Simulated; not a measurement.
# La3HfO: from a guess to a relaxed structure, part 3 of 3

Aim: relax a trial structure of La3HfO and see where it ends.

DFT PBE, scalar-relativistic, plane waves, PAW.

**4. Relaxation on the finer mesh**

The end of the coarse run is made exact in the group found at a tolerance of 0.06 Å and reduced to its primitive cell.

Contents of input.yaml:

```yaml
crystal:
  lattice:
    - [5.6618430897, 0.0, 0.0]
    - [0.0, 5.6618430897, 0.0]
    - [0.0, 0.0, 5.6618430897]
  atoms:
    - { symbol: La, position: [0.5, 0.5, 0.0] }
    - { symbol: La, position: [0.5, 0.0, 0.5] }
    - { symbol: La, position: [0.0, 0.5, 0.5] }
    - { symbol: Hf, position: [0.5, 0.5, 0.5] }
    - { symbol: O, position: [0.0, 0.0, 0.0] }
basis:
  ecutwfc: 420
kpoints:
  mp_grid: { grid: [8, 8, 8] }
hamiltonian:
  xc: pbe
scf:
  occupations: { method: gaussian, width: 0.1 }
output:
  forces: true
  stress: true
  eigenvalues: true
  write_density: true
  write_potential: true
  elf: true
  volumetric_format: npy
relax:
  adjacent_minimum: "off"
  f_tol: 0.01
  max_steps: 80
  cell: { stress_tol: 0.05 }
```

The run is started by

```console
$ dft run input.yaml --threads 1 --pin off --max-ram 2560MiB --backend cpu --events-out ev --progress --plain --runs-dir out
```

Standard output (excerpt; [...] marks lines left out):

```text
Warning: RAYON_NUM_THREADS=1 ignored (pool sized by the plan → 1); use --threads N
[...]
Pseudopotentials: kind: paw
Pseudopotential: La, paw, valence charge 11, recommended cutoff 420 eV (normal), La.paw
Pseudopotential: Hf, paw, valence charge 26, recommended cutoff 420 eV (normal), Hf.paw
Pseudopotential: O, paw, valence charge 6, recommended cutoff 420 eV (normal), O.paw
Functional definition: PBE
[...]
Crystal: 5 atoms, lattice volume = 181.499 Å³
[...]
    - [-1.6049416203226965e-35, 0.0, 5.655571455690624]
  atoms:
    - { symbol: La, position: [0.49999999999999994, 0.49999999999999994, 2.214580342500413e-39] }
    - { symbol: La, position: [0.49999999999999994, -1.7716642740003305e-38, 0.49999999999999994] }
    - { symbol: La, position: [4.650618719250744e-37, 0.49999999999999994, 0.49999999999999994] }
    - { symbol: Hf, position: [0.49999999999999994, 0.49999999999999994, 0.49999999999999994] }
    - { symbol: O, position: [-1.4726959277627325e-36, -3.155776988062998e-38, -3.654057565125577e-38] }
```

Run time: 2.1 min. Hardware: 1 thread of AMD EPYC (Zen 3), shared host; peak memory 0.59 GiB.

Relaxation path:

```
step  E - E(step 1) (eV/cell)  largest force component (eV/Å)  pressure (GPa)  volume (Å³)
   1                   0.0000                          0.0000           -0.10       181.50
   2                  -0.0005                          0.0000           -0.01       180.90
   3                  -0.0003                          0.0000           -0.01       180.90
```

Step 1 is the start. Step 3 repeats the geometry before it on a plane-wave basis chosen anew for that cell, so its energy need not be comparable with the rows above.

|  | before | after | change |
| --- | --- | --- | --- |
| a (Å) | 5.662 | 5.656 | -0.1 % |
| b (Å) | 5.662 | 5.656 | -0.1 % |
| c (Å) | 5.662 | 5.656 | -0.1 % |
| volume (Å³/atom) | 36.30 | 36.18 | -0.3 % |
| shortest distance (Å) | 2.831 | 2.828 | -0.1 % |
| space group (0.01 Å) | Pm-3m | Pm-3m | same |

The run keeps the 48 symmetry operations of the start, so it could not have lowered the symmetry.

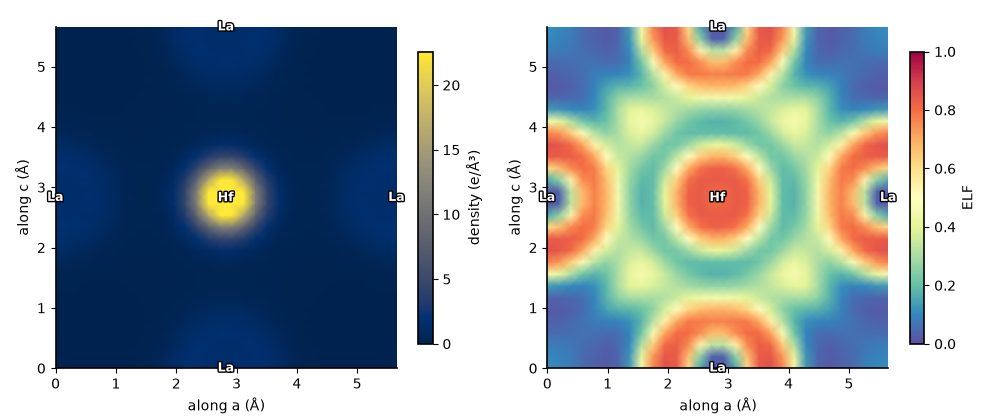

Density (left) and ELF (right) in a lattice plane of the grid's cell (edges 5.66 and 5.66 Å, at 0.500 of the third edge), which holds La and Hf. Only atoms in the plane are labelled; the density scale stops at 22.59 e/Å³. Both are smooth fields of the valence electrons: close to the nuclei they are not physical.

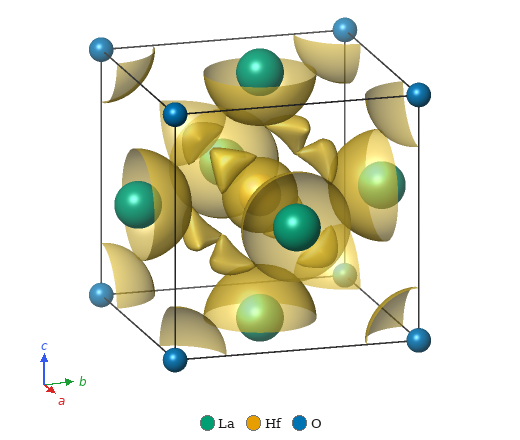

Surface of ELF = 0.48, drawn in one cell.

Outside the cores ELF peaks at 0.83 in the shell around O, 0.6 Å from O; 0.54 between the atoms, 1.9 Å from Hf.

**5. Variant: mixing.algorithm msr1, mixing.beta 0.7, chi_scale 0.1**

Changes to input.yaml since step 4:

```diff
@@ -19,10 +19,8 @@
   occupations: { method: gaussian, width: 0.1 }
+  mixing: { algorithm: msr1, beta: 0.7 }
+  initial_density: { chi_scale: 0.1 }
 output:
   forces: true
+  eigenvalues: true
   stress: true
-  eigenvalues: true
-  write_density: true
-  write_potential: true
-  elf: true
-  volumetric_format: npy
 relax:
```

The run is started by

```console
$ dft run input.yaml --threads 1 --pin off --max-ram 2560MiB --backend cpu --events-out ev --progress --plain --runs-dir out
```

Standard output (excerpt; [...] marks lines left out):

```text
Warning: RAYON_NUM_THREADS=1 ignored (pool sized by the plan → 1); use --threads N
[...]
[... 5 set-up lines as earlier in the session ...]
[...]
Crystal: 5 atoms, lattice volume = 181.499 Å³
[...]
    - [5.655568570022857, -6.388419965268858e-35, 8.024708101613482e-36]
    - [-6.388419965268858e-35, 5.655568570022857, -8.024708101613482e-36]
    - [8.024708101613482e-36, -8.024708101613482e-36, 5.655568570022857]
  atoms:
    - { symbol: La, position: [0.5, 0.5, 2.8789544452504556e-38] }
    - { symbol: La, position: [0.5, -2.6574964110004623e-38, 0.5] }
    - { symbol: La, position: [3.1889956932005047e-37, 0.5, 0.5] }
    - { symbol: Hf, position: [0.5, 0.5, 0.5] }
    - { symbol: O, position: [-4.672764522675739e-37, -1.511451083756489e-37, -9.854882524126559e-38] }
```

Wall time 2.6 min (1 thread of AMD EPYC (Zen 3), shared host); peak memory 0.57 GiB.

```tsv
run	ending	energy change	pressure (GPa)	gap (eV)	force (eV/Å)	cycles	time
step 4	converged	0	0.0	0.00	0.00	-	2.1 min
variant	converged	0.0 meV/atom	0.0	0.00	0.00	-	2.6 min
```

The changed mixing and start doesn't alter the result here (within 0.5 meV/atom).

**6. Outcome**

This closing draws on all 3 parts. Changes of volume or cell count from the first structure of part 1.

| quantity | value |
| --- | --- |
| symmetry at the end (tolerance 0.05 Å) | space group Pm-3m (No. 221) |
| conventional cell | a = 5.656 Å, b = 5.656 Å, c = 5.656 Å, α = 90.00°, β = 90.00°, γ = 90.00° |
| volume | 36.18 Å³/atom |
| energy over the elements (uncorrected; H, N, O, F and Cl as molecules) | +0.73 eV/atom |
| gap on the mesh | none (metal) |

In words: The space group Pm-3m (No. 221) is kept, and the volume per atom grows by 53.1 % from the first guess. The formation energy is positive, so the separate elements lie lower. No finished test with a distortion of lower symmetry is shown, so the end may be a saddle point. The runs treat Hf, La without spin-orbit coupling. Spin polarisation is off in the runs that give these values; a magnetic solution could lie lower.
